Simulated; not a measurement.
# SrBr2 (Pnma): Br_i (6-fold void), q = +1, part 2 of 2

Wanted: the geometry of Br_i (6-fold void) at charge +1 in SrBr2 (Pnma), and the states that it brings. We take a cell of 72 host atoms with 1 Br put in.

Plane-wave PAW DFT, PBEsol; relaxation and single points of a defect supercell at fixed charge in a uniform background.

So far: The starting structure; Relaxing the atoms, PBEsol.

### 2. Relaxing the atoms, PBEsol (continued)

Level of this step: plane-wave PAW DFT, PBEsol; relaxation of all atoms of a defect supercell at fixed charge in a uniform background; PAW set soft_1.

The steps of the relaxation:

```csv
step,energy less that of the first step (eV),largest force component (eV/Å)
1,0.0000,1.0030
2,-0.7361,0.1660
3,-0.7900,0.0868
4,-0.8080,0.1244
5,-0.8089,0.1163
6,-0.8344,0.0815
7,-0.8744,0.1974
8,-0.8971,0.0893
9,-0.8890,0.1322
10,-0.9114,0.0249
11,-0.9125,0.0294
12,-0.9125,0.0229
13,-0.9134,0.0060
```

Relaxation steps 9, 12 were tried and not accepted.

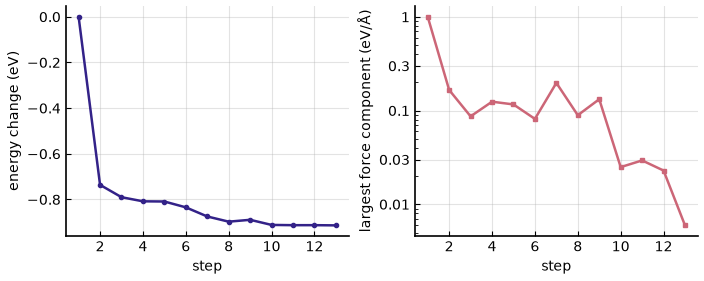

Energy and largest force along the relaxation.

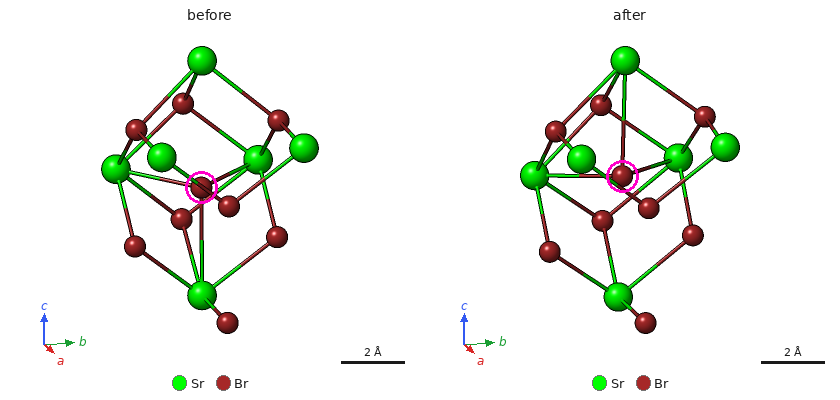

Before and after: the atoms that start within 5 Å of the centre. Br73, which moves most, is ringed if it is among them.

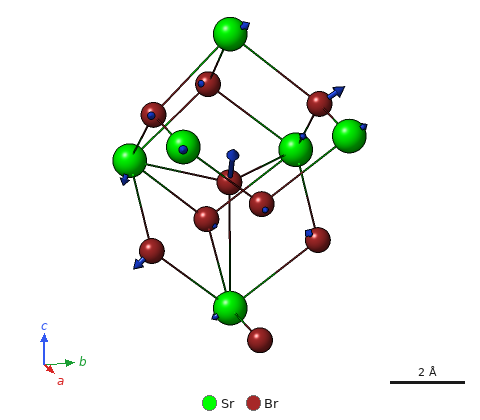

Displacements in the relaxation from the typed sites near the centre, exaggerated, the mean shift taken out; the longest in the cell stands for 0.69 Å.

The atoms that moved most (Å, from the sites as typed, ahead of the random displacement, the mean shift of all atoms taken out):

```csv
atom,dx,dy,dz,length
Br73,0.449,-0.069,0.524,0.694
Br59,-0.023,0.265,0.155,0.308
Br34,0.022,-0.178,-0.151,0.235
Sr51,0.056,-0.014,-0.173,0.182
Sr28,0.006,-0.049,-0.174,0.181
Sr13,-0.040,0.119,0.117,0.172
Sr61,0.078,0.109,0.086,0.159
Sr25,-0.029,-0.113,-0.107,0.158
```

The largest force component ends at 0.0060 eV/Å, within the tolerance of 0.02 eV/Å. The energy fell by 0.91 eV, counted from the randomly displaced start.

Neighbours of Br73 at the end:

```csv
atom,distance (Å)
Br35,2.920
Br55,3.031
Br58,3.112
Br57,3.133
Sr28,3.215
Br59,3.271
Sr52,3.355
Br34,3.375
```

Among the atoms that came to bonding distance: Br35–Br73 2.92 Å (from 3.32).

### 3. Single point on the relaxed structure

Defect states can disperse in a cell of this size, so the energy is taken again at a 2×2×2 shifted mesh, on the relaxed structure. This run also reports how far each state near the gap is spread, and the spin density at the nuclei.

The sampling is now a 2×2×2 shifted mesh.

qp1_M2.point/input.yaml reads:

```yaml
crystal:
  checkpoint: "../qp1_M2.relax.run"
  host: checkpoint
total_charge: 1
basis:
  ecutwfc: 420
  xc_grid: 2
hamiltonian:
  xc: pbesol
  pseudopotentials: { kind: paw, paw: { folder: soft_1 }, xc_functional: pbe }
kpoints:
  mp_grid: { grid: [2, 2, 2], shift: [0.5, 0.5, 0.5] }
magnetization:
  spin_polarized: true
  initial_magnetization: 2
  spin_locking: { lock_magnetization: hard }
scf:
  occupations: { method: fermi_dirac, width: 0.01 }
  max_iter: 80
output:
  forces: true
  eigenvalues: true
  charged_corrections:
    epsilon: [3.26, 3.26, 3.29]
    static_epsilon: [6.43, 6.55, 6.35]
    defect_position: [0.824038, 0.75, 0.29641]
  eigenstates: { localisation: true }
  populations: true
  efg: {}
checkpoint:
  read: "../qp1_M2.relax.run"
  write: "../qp1_M2.point.run"
  compress: false
  write_wavefunctions: false
  write_every: 100000
```

Started as:

```
> dft run input.yaml --threads 8 --pin off --max-ram 15073MiB --backend cpu --events-out ev --progress --plain --runs-dir out
```

Numbers of over 12 decimals in the logs are rounded to 6 here.

The program printed:

```text
[...]
crystal.checkpoint: the structure is that of <dir>, a `relax` run, at its step 13: its result, under pbesol at a charge of 1 e; 73 atoms read, 0 with a starting moment; crystal.structure_sha256 for this input is
Sr: output.efg is read without spin–orbit coupling, which moves field gradients at and beside such atoms by some per cent and up to a factor of two; PAW files take it under magnetization.noncollinear and magnetization.spin_orbit
[...]
Crystal: 73 atoms, lattice volume = 2431.172 Å³
Basis set: ecut = 420 eV, 47533 PW (Γ), exchange–correlation on 160×192×216 points (8 copies of the dense FFT grid, shifted against one another)
Bands: 365, of which v1, the nominal top of the filled ones, is band 291 counted from 1 (290 counted from 0)
Symmetry: 1 space group operations
[...]
k-points: 4 of 8 (time reversal used)
[...]
Stability of the state it starts from, as read at its close in the collinear treatment: not read negative (Ritz values of 1 − χ₀K, real part plus size of imaginary part, from 1.0 to 1.4, by its mixing steps under no symmetry); [...]
Starting moments: Σ|m| = 2 μB on 73 of 73 sites; this step starts from the density that it was given
[...]
iter 1 solved again at ethr=1.22e-7 eV; its pass at ethr=3.10e-3 eV (dr2=7.09e-4 eV) is discarded
[...]
SCF iter   5: F=-218057.684134 eV  HF=-218057.684134 eV  |F-HF|=8.44e-10  |Δ(HF+E_count)|=   1.16e-8  Δρ=3.57e-7 (↑2.69e-7 ↓3.57e-7)  dr2=1.41e-8  dr2_m=2.31e-10  M=2.000 μB ∫|m|=2.104 μB  ethr=1.72e-11  ⟨swp⟩=13.2  Hψ=14353  notcnv=0
SCF 1 converged in 5 iterations: F = -218057.684134 eV  dr2 = 1.41e-8
[...]
SCF converged after 5 iterations
Magnetization: 2.0000 μB (292.0000 up, 290.0000 down)
Absolute magnetization: 2.0799 μB (∫|ρ↑−ρ↓|, with the PAW one-centre terms)
[...]
Per-site moments (μB) at R_I (Å): [(0.00544834, 1.248003), (2.6969293118678823e-5, 1.254993), (0.000152756, 1.248020), [... 70 left out ...]
Free energy (F): -218057.684134 eV
[...]
Internal energy: -218057.684134 eV  (E = F + TS)
E sigma→0 (E₀):  -218057.684134 eV
Fermi energy:    3.165637 (↑ 5.408774, ↓ 3.143797) eV
[...]
--- Forces (eV/Å), atoms counted from 1 ---
  atom   1  Sr    -0.00145904     0.00053250    -0.00062058
  atom   2  Sr     0.00089387    -0.00047073    -0.00178562
  [... 25 atoms left out ...]
  atom  28  Sr     0.00655532    -0.00542592     0.00298899
  [... 5 atoms left out ...]
  atom  34  Br     0.00020315     0.00216391    -0.00421768
  atom  35  Br    -0.00539247    -0.00135062    -0.00408342
  [... 13 atoms left out ...]
  atom  49  Sr     0.00144849    -0.00331474    -0.00250873
  [... 2 atoms left out ...]
  atom  52  Sr    -0.00059241     0.00711869    -0.00205392
  [... 1 atom left out ...]
  atom  54  Br     0.00434260    -0.00022256     0.00077441
  atom  55  Br    -0.00341113    -0.00230751    -0.00061716
  [... 1 atom left out ...]
  atom  57  Br     0.00627825    -0.00078107     0.00120651
  atom  58  Br     0.00005865     0.00308869    -0.00364811
  [... 14 atoms left out ...]
  atom  73  Br    -0.00153001     0.00305003     0.00152830
  max |Σ_I F_I| component: 1.94e-5 eV/Å
--- PAW observables at the nuclei: V_zz in 10²¹ V/m², potentials from the cell's mean, atoms counted from 1 ---
  [... 54 lines on atoms farther from the defect left out ...]
  atom  28  Sr V_zz =    +2.581096   η = 0.9757   by run symmetry: allowed
            electrostatic potential = -5505.691837 V   contact ρ = 413722.917408 e/Å³   contact ρ_s (e/Å³): all electrons -0.064088, valence -0.063506
  [... 10 lines on atoms farther from the defect left out ...]
  atom  34  Br V_zz =    -3.833249   η = 0.2213   by run symmetry: allowed
[...]
atom  35  Br V_zz =   +25.652176   η = 0.2049   by run symmetry: allowed
[...]
atom  49  Sr V_zz =    -1.258121   η = 0.5113   by run symmetry: allowed
[...]
atom  52  Sr V_zz =    -1.597520   η = 0.9232   by run symmetry: allowed
[...]
atom  54  Br V_zz =    +2.873034   η = 0.3645   by run symmetry: allowed
[...]
atom  55  Br V_zz =   +19.423566   η = 0.0439   by run symmetry: allowed
[...]
atom  57  Br V_zz =   +18.338413   η = 0.0649   by run symmetry: allowed
[...]
atom  58  Br V_zz =   +21.063194   η = 0.4214   by run symmetry: allowed
[...]
atom  73  Br V_zz =   -45.969624   η = 0.1163   by run symmetry: allowed
[...]
F Makov-Payne    = n/a  (the rows are of the electrons' constant alone; dft place-levels tells what screens the charge)
[...]
--- Band table (eV; the first three rows and the last of 8) ---
[...]
[... further k-points left out ...]
--- Löwdin populations: 73 sites ---
  site symbol       q [e]    m [muB]
     0     Sr      8.4049     0.0032
     1     Sr      8.4056    -0.0000
  [... 25 atoms left out ...]
    27     Sr      8.4092    -0.0012
  [... 5 atoms left out ...]
    33     Br      7.6620     0.0210
    34     Br      7.4746     0.2719
  [... 13 atoms left out ...]
    48     Sr      8.4073    -0.0007
  [... 2 atoms left out ...]
    51     Sr      8.4097    -0.0012
  [... 1 atom left out ...]
    53     Br      7.6655     0.0138
    54     Br      7.5056     0.2376
  [... 1 atom left out ...]
    56     Br      7.4903     0.2605
    57     Br      7.5365     0.1983
  [... 14 atoms left out ...]
    72     Br      7.0586     0.8042
  spilling = 0.009613 (of n_electrons = 582.000000)
```

It took 10 min on 8 threads of Arm Neoverse N1, shared host; peak memory 10 GiB; 73 min of CPU time.

The column dr2 measures how far the density is from self-consistency, as an energy; F and HF (Harris–Foulkes) agree once it is small.

Under PBEsol at a 2×2×2 shifted mesh the largest force component on this structure is 0.01 eV/Å.

States next to the filling edge at the first k-point, on the run's own zero (eigenstates.tsv). The participation number counts the atoms that a state is spread over, of 73; bands count from 0.

```csv
spin,band,energy (eV),occupation,participation,largest share on,share
down,284,2.798,1.00,25.7,Br12,0.11
down,285,2.803,1.00,29.1,Br21,0.09
down,286,2.819,1.00,21.6,Br43,0.16
down,287,2.838,1.00,21.7,Br19,0.14
down,288,2.884,1.00,31.1,Br21,0.08
down,289,2.944,1.00,11.9,Br73,0.19
down,290,3.340,0.00,5.5,Br73,0.35
down,291,3.514,0.00,4.6,Br73,0.39
down,292,7.833,0.00,70.1,Sr52,0.03
down,293,7.975,0.00,58.9,Sr50,0.04
down,294,8.020,0.00,59.1,Sr26,0.03
up,286,2.814,1.00,21.1,Br43,0.16
up,287,2.833,1.00,26.7,Br19,0.12
up,288,2.838,1.00,30.3,Br24,0.08
up,289,2.862,1.00,30.6,Br21,0.07
up,290,2.929,1.00,25.4,Br73,0.12
up,291,2.993,1.00,7.7,Br73,0.27
up,292,7.827,0.00,70.0,Sr52,0.03
up,293,7.970,0.00,58.8,Sr50,0.04
up,294,8.014,0.00,59.0,Sr26,0.03
up,295,8.074,0.00,48.4,Sr26,0.06
up,296,8.100,0.00,47.5,Sr37,0.05
```

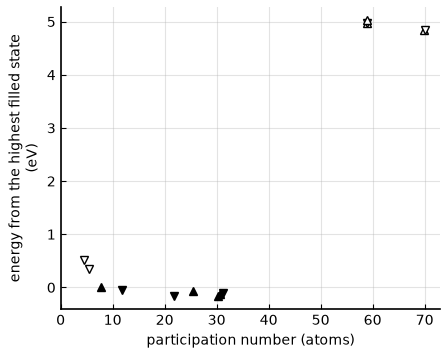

States next to the filling edge at the first k-point: energy against spread. Filled marks are occupied, open marks empty; triangles up and down are the spins.

Under PBEsol at the first k-point of a 2×2×2 shifted mesh, the highest filled state is spin up, spread over 8 of 73 atoms, and the lowest empty one, 0.35 eV above it, is spin down, spread over 5 of 73 atoms.

Valence electrons by atom (Löwdin), nearest atoms first, with the excess over far atoms of the same element, which can also hold differences between inequivalent host sites (the log counts sites from 0):

```csv
atom,distance from the centre (Å),electrons,excess
Br73,0.70,7.059,-0.615
Br58,2.79,7.536,-0.137
Br54,2.92,7.665,-0.008
Sr28,2.97,8.409,0.003
Sr52,3.04,8.410,0.004
Br57,3.12,7.490,-0.183
Br34,3.15,7.662,-0.011
Br35,3.40,7.475,-0.199
```

The largest moments in the atoms' spheres: Br73 0.69, Br57 0.23, Br35 0.23, Br55 0.20, Br58 0.18, Br44 0.02 μB.

Isotropic hyperfine couplings from the contact spin densities (Fermi contact term with core polarisation, no dipolar part), the largest:

```csv
atom,isotope,distance from the centre (Å),contact spin density (e/Å³),A (MHz)
Br35,79Br,3.40,0.858,71.4
Br55,79Br,3.47,0.764,63.7
Br58,79Br,2.79,0.640,53.3
Br53,79Br,5.42,0.0710,5.9
Br73,79Br,0.70,0.0515,4.3
Br44,79Br,6.92,0.0512,4.3
Br29,79Br,5.37,0.0387,3.2
Br48,79Br,6.82,0.0328,2.7
Br59,79Br,3.61,-0.0261,-2.2
Br57,79Br,3.12,0.0252,2.1
```

From the caveats of place-levels on the PBEsol run of this state at a 2×2×2 shifted mesh, each cut to its opening words:

- charge +1 (2 μB): it parts from the run at its places by a charge that spreads by about 2 Å along one vector (1.9 Å or more is wide), by its potential at epsilon [3.26, 3.26, [...]
- charge +1 (2 μB): flagged: stability check not made

### 4. Summary of results

* charge: +1
* total moment: 2.00 μB, locked in the input
* energy over the lowest state of this charge, uncorrected: 0.47 eV
* energy gained in the first finished relaxation of this state as set up: 0.91 eV, from the start as set up
* largest displacement from the places given at the start: 0.69 Å
* neighbours of Br73: Br 2.92, Br 3.03, Br 3.11, Br 3.13, Sr 3.21, Br 3.27 Å
* correction by place-levels, image charge and alignment (PBEsol): 0.32 eV
* highest filled state at the first k-point: spin up, spread over 8 of 73 atoms
* lowest empty state at the first k-point: 0.35 eV above it, spin down, spread over 5 of 73 atoms
* largest moment in an atom's sphere: 0.69 μB on Br73
* largest contact hyperfine coupling: 71 MHz (79Br, Br35)

In words: At charge +1 the cell relaxes by 0.91 eV from its start (a figure that depends in part on that start) in its first finished relaxation; after the last one (PBEsol) atoms stand up to 0.69 Å from the places given at the start; at the first k-point the highest filled state is spread over 8 of 73 atoms and the lowest empty one lies 0.35 eV above it. place-levels (PBEsol) holds charge +1 at 0 μB (lowest) and 2 μB (0.46 eV over the lowest), and puts (+1/0) at 0.49 eV above the valence top, with a gap of 4.42 eV. Another run of this charge, with another spin or start, lies 0.47 eV lower under PBEsol at a 2×2×2 shifted mesh, so this is not the ground state. The energy fell by 0.913 eV from the randomly displaced start; against the sites as typed, Br73 ends farthest off, by 0.69 Å, once the mean shift is taken out. Br73 ends 0.70 Å from where it was put, so the defect's name tells the start alone. Limits: PBEsol makes the gap too small and tends to spread out bound carriers.

[Logs are printed without paths, hosts, clocks, repeated set-up lines and the standing remarks that a program may print on its own settings, such as how far it seeks lower states.]

[Hosts, paths, dates, database ids (printed as entryN), source tags and the programs' standing remarks are cut or masked in the printed files.]

[A defect's name tells the site on which it was built; relaxed atoms can leave that site.]

[For some hosts the program warned that the k-mesh of the response run may be too coarse for force constants and the static dielectric constant; such warnings are not shown here.]
